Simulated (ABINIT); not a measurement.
# How the atoms of AuTe₂ vibrate

Calaverite (AuTe₂), trigonal, space group P3̄m1 (No. 164), with a = 4.132 Å and c = 5.058 Å. The arrows show how the atoms move in three of the vibrations at the zone centre; half a period later all arrows turn round. Modes computed with LDA in ABINIT (a plane-wave cutoff of 490 eV and 12 × 12 × 8 k-points), at the computed lattice constants.

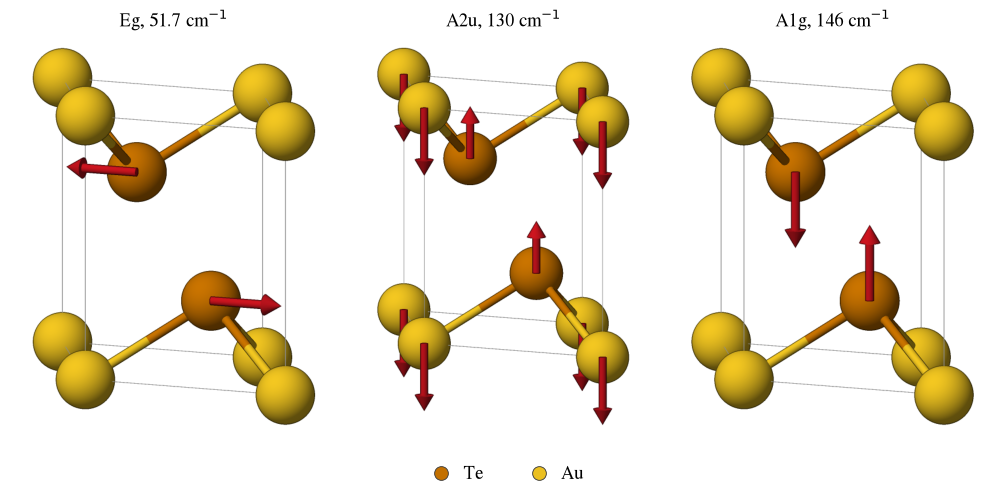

The Eg mode at 51.7 cm⁻¹ is twofold, so the motion can also point elsewhere; in it only Te atoms move. The A2u mode at 130 cm⁻¹: Au has 56 % of the kinetic energy. The A1g mode at 146 cm⁻¹: the Au atom stays at rest and the Te atoms move.

Wall times in the study that this comes from, which may hold more runs than are used here (ABINIT, LDA, Te2Au, 3 atoms, k-mesh 12×12×8, cutoff 18 Ha), on shared hosts:

| run | hardware | wall time |
| --- | --- | --- |
| single point | 4 MPI ranks of Arm Neoverse V1 | 2.7 min |
| zone-centre linear response | 4 MPI ranks of Arm Neoverse V1 | 12 min |
| zone-centre analysis | 1 thread of Arm Neoverse V1 | 0.52 s |

Each time is that of one step. Some steps read the files of earlier runs, which need not all be listed here.
